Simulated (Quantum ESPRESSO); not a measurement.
## TiCo: relaxation of cell and atoms (part 1 of 2)

TiCo (2 atoms in the cell), computed with Kohn-Sham DFT of a periodic cell, PBEsol, GBRV 1.5 PBEsol, spin-polarised (Quantum ESPRESSO 7.5).

The structure derives from a Materials Project entry.

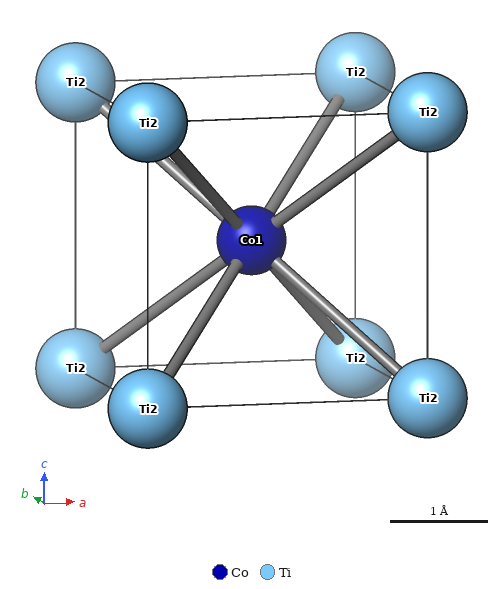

**Figure 1.** The structure as given in the input (ball-and-stick view of the cell of the calculation, seen slightly off an axis; atoms are numbered from 1 in the order of the input). An atom can appear more than once, as a periodic image. Near neighbours in the periodic cell (some may lie outside the picture): Co has 8 Ti at 2.59 Å; Ti has 8 Co at 2.59 Å.

### Input
```
&CONTROL
  calculation = 'vc-relax'
  prefix = 'pwscf'
  outdir = './tmp'
  pseudo_dir = './pseudo'
  tprnfor = .true.
  tstress = .true.
  disk_io = 'low'
  nstep = 40
  forc_conv_thr = 0.0004
  etot_conv_thr = 1d-05
/
&SYSTEM
  ibrav = 0
  A = 2.98611099
  nat = 2
  ntyp = 2
  ecutwfc = 56
  ecutrho = 448
  nbnd = 25
  occupations = 'smearing'
  smearing = 'fd'
  degauss = 0.00367493
  nspin = 2
  starting_magnetization(1) = 0.1176
  starting_magnetization(2) = 0.0833
/
&ELECTRONS
  conv_thr = 4d-10
  electron_maxstep = 120
  mixing_beta = 0.3
/
&IONS
  ion_dynamics = 'bfgs'
/
&CELL
  cell_dynamics = 'bfgs'
  press = 0
  press_conv_thr = 0.3
/
ATOMIC_SPECIES
Co    58.9332 co_pbesol_v1.2.uspp.F.UPF
Ti    47.8670 ti_pbesol_v1.4.uspp.F.UPF
CELL_PARAMETERS alat
   1.0000000000    0.0000000000    0.0000000000
   0.0000000000    1.0000000000    0.0000000000
   0.0000000000    0.0000000000    1.0000000000
ATOMIC_POSITIONS alat
Co     0.5000000000    0.5000000000    0.5000000000
Ti     0.0000000000    0.0000000000    0.0000000000
K_POINTS automatic
6 6 6 0 0 0
```

Run on 2 threads of Intel Xeon (Granite Rapids), 96 GiB of memory available, shared host.

Command:
```bash
OMP_NUM_THREADS=1 mpirun -n 2 pw.x -nk 2 -in pw.in > pw.out
```

### The program's output
```
This program is part of the open-source Quantum ESPRESSO suite
     for quantum simulation of materials; please cite
         "P. Giannozzi et al., J. Phys.:Condens. Matter 21 395502 (2009);
         "P. Giannozzi et al., J. Phys.:Condens. Matter 29 465901 (2017);
         "P. Giannozzi et al., J. Chem. Phys. 152 154105 (2020);
          URL
     in publications or presentations arising from this work. More details at

     Message from routine setup:
     using ibrav=0 with symmetry is DISCOURAGED, use correct ibrav instead

     K-points division:     npool     =       2
     Subspace diagonalization in iterative solution of the eigenvalue problem:
     a serial algorithm will be used

     G-vector sticks info
     --------------------
     sticks:   dense  smooth     PW     G-vecs:    dense   smooth      PW
     Sum        1129     569    177                28671    10131    1839

     Using Slab Decomposition

     bravais-lattice index     =            0
     lattice parameter (alat)  =       5.6429  a.u.
     unit-cell volume          =     179.6861 (a.u.)^3
     number of atoms/cell      =            2
     number of atomic types    =            2
     number of electrons       =        29.00
     number of Kohn-Sham states=           25
     kinetic-energy cutoff     =      56.0000  Ry
     charge density cutoff     =     448.0000  Ry
     scf convergence threshold =      4.0E-10
     mixing beta               =       0.3000
     number of iterations used =            8  plain     mixing
     energy convergence thresh.=      1.0E-05
     force convergence thresh. =      4.0E-04
     press convergence thresh. =      3.0E-01
     Exchange-correlation= SLA  PW   PSX  PSC
                           (   1   4  10   8   0   0   0)
     nstep                     =           40

     celldm(1)=   5.642932  celldm(2)=   0.000000  celldm(3)=   0.000000
     celldm(4)=   0.000000  celldm(5)=   0.000000  celldm(6)=   0.000000

     crystal axes: (cart. coord. in units of alat)
               a(1) = (   1.000000   0.000000   0.000000 )
               a(2) = (   0.000000   1.000000   0.000000 )
               a(3) = (   0.000000   0.000000   1.000000 )

     reciprocal axes: (cart. coord. in units 2 pi/alat)
               b(1) = (  1.000000  0.000000  0.000000 )
               b(2) = (  0.000000  1.000000  0.000000 )
               b(3) = (  0.000000  0.000000  1.000000 )

     PseudoPot. # 1 for Co read from file:
     co_pbesol_v1.2.uspp.F.UPF
     Pseudo is Ultrasoft + core correction, Zval = 17.0
     Generated by new atomic code, or converted to UPF format
     Using radial grid of  863 points,  6 beta functions with:
                l(1) =   0
                l(2) =   0
                l(3) =   1
                l(4) =   1
                l(5) =   2
                l(6) =   2
     Q(r) pseudized with  8 coefficients,  rinner =    1.200   1.200   1.200
                                                       1.200   1.200

     PseudoPot. # 2 for Ti read from file:
     ti_pbesol_v1.4.uspp.F.UPF
     Pseudo is Ultrasoft + core correction, Zval = 12.0
     Generated by new atomic code, or converted to UPF format
     Using radial grid of  851 points,  6 beta functions with:
                l(1) =   0
                l(2) =   0
                l(3) =   1
                l(4) =   1
                l(5) =   2
                l(6) =   2
     Q(r) pseudized with  6 coefficients,  rinner =    1.000   1.000   1.000
                                                       1.000   1.000

     atomic species   valence    mass     pseudopotential
     Co               17.00    58.93320     Co( 1.00)
     Ti               12.00    47.86700     Ti( 1.00)

     Starting magnetic structure
     atomic species   magnetization
     Co              0.118
     Ti              0.083

     48 Sym. Ops., with inversion, found

   Cartesian axes

     site n.     atom                  positions (alat units)
         1        Co     tau(   1) = (   0.5000000   0.5000000   0.5000000  )
         2        Ti     tau(   2) = (   0.0000000   0.0000000   0.0000000  )

     number of k points=    20  Fermi-Dirac smearing, width (Ry)=  0.0037
                       cart. coord. in units 2pi/alat
        k(    1) = (   0.0000000   0.0000000   0.0000000), wk =   0.0046296
        k(    2) = (   0.0000000   0.0000000   0.1666667), wk =   0.0277778
        k(    3) = (   0.0000000   0.0000000   0.3333333), wk =   0.0277778
        k(    4) = (   0.0000000   0.0000000  -0.5000000), wk =   0.0138889
        k(    5) = (   0.0000000   0.1666667   0.1666667), wk =   0.0555556
        k(    6) = (   0.0000000   0.1666667   0.3333333), wk =   0.1111111
        k(    7) = (   0.0000000   0.1666667  -0.5000000), wk =   0.0555556
        k(    8) = (   0.0000000   0.3333333   0.3333333), wk =   0.0555556
        k(    9) = (   0.0000000   0.3333333  -0.5000000), wk =   0.0555556
        k(   10) = (   0.0000000  -0.5000000  -0.5000000), wk =   0.0138889
        k(   11) = (   0.1666667   0.1666667   0.1666667), wk =   0.0370370
        k(   12) = (   0.1666667   0.1666667   0.3333333), wk =   0.1111111
        k(   13) = (   0.1666667   0.1666667  -0.5000000), wk =   0.0555556
        k(   14) = (   0.1666667   0.3333333   0.3333333), wk =   0.1111111
        k(   15) = (   0.1666667   0.3333333  -0.5000000), wk =   0.1111111
        k(   16) = (   0.1666667  -0.5000000  -0.5000000), wk =   0.0277778
        k(   17) = (   0.3333333   0.3333333   0.3333333), wk =   0.0370370
        k(   18) = (   0.3333333   0.3333333  -0.5000000), wk =   0.0555556
        k(   19) = (   0.3333333  -0.5000000  -0.5000000), wk =   0.0277778
        k(   20) = (  -0.5000000  -0.5000000  -0.5000000), wk =   0.0046296

     Dense  grid:    28671 G-vectors     FFT dimensions: (  40,  40,  40)

     Smooth grid:    10131 G-vectors     FFT dimensions: (  27,  27,  27)

     Check: negative core charge=   -0.000021
     Generating pointlists ...
     new r_m :   0.3572 (alat units)  2.0159 (a.u.) for type    1
     new r_m :   0.3572 (alat units)  2.0159 (a.u.) for type    2

     Initial potential from superposition of free atoms

     starting charge      27.0000, renormalised to      29.0000

     negative rho (up, down):  5.517E-04 4.676E-04
     Starting wfcs are   23 randomized atomic wfcs +    2 random wfcs

     Self-consistent Calculation

     iteration #  1     ecut=    56.00 Ry     beta= 0.30
     Davidson diagonalization with overlap
     ethr =  1.00E-02,  avg # of iterations =  4.6

     negative rho (up, down):  1.260E-04 1.298E-04

     total energy              =    -402.71071677 Ry
     estimated scf accuracy    <      42.27720043 Ry

     total magnetization       =     0.52 Bohr mag/cell
     absolute magnetization    =     0.53 Bohr mag/cell

     iteration #  2     ecut=    56.00 Ry     beta= 0.30
     Davidson diagonalization with overlap
     ethr =  1.00E-02,  avg # of iterations =  3.0

     negative rho (up, down):  1.727E-04 1.749E-04

     total energy              =    -418.21770486 Ry
     estimated scf accuracy    <      26.16305741 Ry

     total magnetization       =     0.15 Bohr mag/cell
     absolute magnetization    =     0.17 Bohr mag/cell

     iteration #  3     ecut=    56.00 Ry     beta= 0.30
     Davidson diagonalization with overlap
     ethr =  1.00E-02,  avg # of iterations =  2.0

     negative rho (up, down):  1.912E-04 1.931E-04

     total energy              =    -418.30466940 Ry
     estimated scf accuracy    <       8.23185624 Ry

     total magnetization       =     0.17 Bohr mag/cell
     absolute magnetization    =     0.18 Bohr mag/cell

     iteration #  4     ecut=    56.00 Ry     beta= 0.30
     Davidson diagonalization with overlap
     ethr =  1.00E-02,  avg # of iterations =  1.0

     negative rho (up, down):  1.852E-04 1.872E-04

     total energy              =    -418.40633553 Ry
     estimated scf accuracy    <       4.84271215 Ry

     total magnetization       =     0.15 Bohr mag/cell
     absolute magnetization    =     0.17 Bohr mag/cell

     iteration #  5     ecut=    56.00 Ry     beta= 0.30
     Davidson diagonalization with overlap
     ethr =  1.00E-02,  avg # of iterations =  1.0

     negative rho (up, down):  7.200E-04 7.879E-04

     total energy              =    -416.26766034 Ry
     estimated scf accuracy    <       4.67389955 Ry

     total magnetization       =     0.14 Bohr mag/cell
     absolute magnetization    =     0.18 Bohr mag/cell

     iteration #  6     ecut=    56.00 Ry     beta= 0.30
     Davidson diagonalization with overlap
     ethr =  1.00E-02,  avg # of iterations =  2.3

     negative rho (up, down):  6.772E-04 7.456E-04

     total energy              =    -419.00077937 Ry
     estimated scf accuracy    <      39.22678402 Ry

     total magnetization       =     0.15 Bohr mag/cell
     absolute magnetization    =     0.18 Bohr mag/cell

     iteration #  7     ecut=    56.00 Ry     beta= 0.30
     Davidson diagonalization with overlap
     ethr =  1.00E-02,  avg # of iterations =  1.0

     negative rho (up, down):  2.323E-04 3.868E-04

     total energy              =    -416.36231964 Ry
     estimated scf accuracy    <      35.47076573 Ry

     total magnetization       =     0.34 Bohr mag/cell
     absolute magnetization    =     0.35 Bohr mag/cell

     iteration #  8     ecut=    56.00 Ry     beta= 0.30
     Davidson diagonalization with overlap
     ethr =  1.00E-02,  avg # of iterations =  1.0

     negative rho (up, down):  2.225E-04 3.298E-04

     total energy              =    -417.49299523 Ry
     estimated scf accuracy    <       0.57846981 Ry

     total magnetization       =     0.91 Bohr mag/cell
     absolute magnetization    =     0.95 Bohr mag/cell

     iteration #  9     ecut=    56.00 Ry     beta= 0.30
     Davidson diagonalization with overlap
     ethr =  1.99E-03,  avg # of iterations =  1.0

     negative rho (up, down):  1.661E-04 2.131E-04

     total energy              =    -417.36424320 Ry
     estimated scf accuracy    <       0.33617705 Ry

     total magnetization       =     0.89 Bohr mag/cell
     absolute magnetization    =     0.92 Bohr mag/cell

     iteration # 10     ecut=    56.00 Ry     beta= 0.30
     Davidson diagonalization with overlap
     ethr =  1.16E-03,  avg # of iterations =  2.0

     negative rho (up, down):  1.907E-04 2.417E-04

     total energy              =    -417.48702538 Ry
     estimated scf accuracy    <       3.04193037 Ry

     total magnetization       =     0.14 Bohr mag/cell
     absolute magnetization    =     0.19 Bohr mag/cell

[... 86 further cycles ...]
     iteration # 26     ecut=    56.00 Ry     beta= 0.30
     Davidson diagonalization with overlap
     ethr =  2.02E-09,  avg # of iterations =  2.5

     negative rho (up, down):  2.286E-04 2.289E-04

     total energy              =    -417.47808533 Ry
     estimated scf accuracy    <       0.00000017 Ry

     total magnetization       =     0.00 Bohr mag/cell
     absolute magnetization    =     0.00 Bohr mag/cell

     iteration # 27     ecut=    56.00 Ry     beta= 0.30
     Davidson diagonalization with overlap
     ethr =  5.94E-10,  avg # of iterations =  1.0

     negative rho (up, down):  2.288E-04 2.290E-04

     total energy              =    -417.47808485 Ry
     estimated scf accuracy    <       0.00000008 Ry

     total magnetization       =     0.00 Bohr mag/cell
     absolute magnetization    =     0.00 Bohr mag/cell

     iteration # 28     ecut=    56.00 Ry     beta= 0.30
     Davidson diagonalization with overlap
     ethr =  2.81E-10,  avg # of iterations =  2.0

     negative rho (up, down):  2.289E-04 2.290E-04

     total energy              =    -417.47808521 Ry
     estimated scf accuracy    <       0.00000018 Ry

     total magnetization       =    -0.00 Bohr mag/cell
     absolute magnetization    =     0.00 Bohr mag/cell

     iteration # 29     ecut=    56.00 Ry     beta= 0.30
     Davidson diagonalization with overlap
     ethr =  2.81E-10,  avg # of iterations =  1.5

     negative rho (up, down):  2.289E-04 2.290E-04

     total energy              =    -417.47808536 Ry
     estimated scf accuracy    <       0.00000001 Ry

     total magnetization       =     0.00 Bohr mag/cell
     absolute magnetization    =     0.00 Bohr mag/cell

     iteration # 30     ecut=    56.00 Ry     beta= 0.30
     Davidson diagonalization with overlap
     ethr =  4.78E-11,  avg # of iterations =  1.0

     negative rho (up, down):  2.289E-04 2.289E-04

     total energy              =    -417.47808537 Ry
     estimated scf accuracy    <          8.9E-10 Ry

     total magnetization       =     0.00 Bohr mag/cell
     absolute magnetization    =     0.00 Bohr mag/cell

     iteration # 31     ecut=    56.00 Ry     beta= 0.30
     Davidson diagonalization with overlap
     ethr =  3.08E-12,  avg # of iterations =  1.5

     negative rho (up, down):  2.289E-04 2.289E-04

     total energy              =    -417.47808537 Ry
     estimated scf accuracy    <          3.8E-10 Ry

     total magnetization       =     0.00 Bohr mag/cell
     absolute magnetization    =     0.00 Bohr mag/cell

     iteration # 32     ecut=    56.00 Ry     beta= 0.30
     Davidson diagonalization with overlap
     ethr =  1.29E-12,  avg # of iterations =  1.5

     negative rho (up, down):  2.289E-04 2.289E-04

     total energy              =    -417.47808538 Ry
     estimated scf accuracy    <          7.5E-11 Ry

     total magnetization       =     0.00 Bohr mag/cell
     absolute magnetization    =     0.00 Bohr mag/cell

     iteration # 33     ecut=    56.00 Ry     beta= 0.30
     Davidson diagonalization with overlap
     ethr =  2.58E-13,  avg # of iterations =  2.0

     negative rho (up, down):  2.289E-04 2.289E-04

     total energy              =    -417.47808538 Ry
     estimated scf accuracy    <          3.4E-11 Ry

     total magnetization       =    -0.00 Bohr mag/cell
     absolute magnetization    =     0.00 Bohr mag/cell

     iteration # 34     ecut=    56.00 Ry     beta= 0.30
     Davidson diagonalization with overlap
     ethr =  1.17E-13,  avg # of iterations =  1.0

     negative rho (up, down):  2.289E-04 2.289E-04

     total energy              =    -417.47808538 Ry
     estimated scf accuracy    <          5.8E-12 Ry

     total magnetization       =    -0.00 Bohr mag/cell
     absolute magnetization    =     0.00 Bohr mag/cell

     iteration # 35     ecut=    56.00 Ry     beta= 0.30
     Davidson diagonalization with overlap
     ethr =  1.00E-13,  avg # of iterations =  1.9

     negative rho (up, down):  2.289E-04 2.289E-04

     Magnetic moment per site  (integrated on atomic sphere of radius R)
     atom   1 (R=0.352)  charge= 15.8459  magn= -0.0000
     atom   2 (R=0.352)  charge=  9.9718  magn=  0.0000

     End of self-consistent calculation

 ------ SPIN UP ------------

          k = 0.0000 0.0000 0.0000 (  1213 PWs)   bands (ev):

   -77.3425 -40.7661 -40.7661 -40.7661 -39.4274 -15.6145 -15.6145 -15.6145
     9.5358  13.3912  13.3912  15.8990  15.8990  15.8990  18.2701  18.2701
    20.3591  20.3591  20.3591  26.7396  26.7396  26.7396  33.5159  33.5159
    37.9163

          k = 0.0000 0.0000 0.1696 (  1217 PWs)   bands (ev):
```

The PBEsol cell relaxation behind this (2 atoms in its input) took 73 s of wall time on 2 MPI ranks of Intel Xeon 6975P-C (Granite Rapids). The machine was shared with other jobs, which can slow a run.
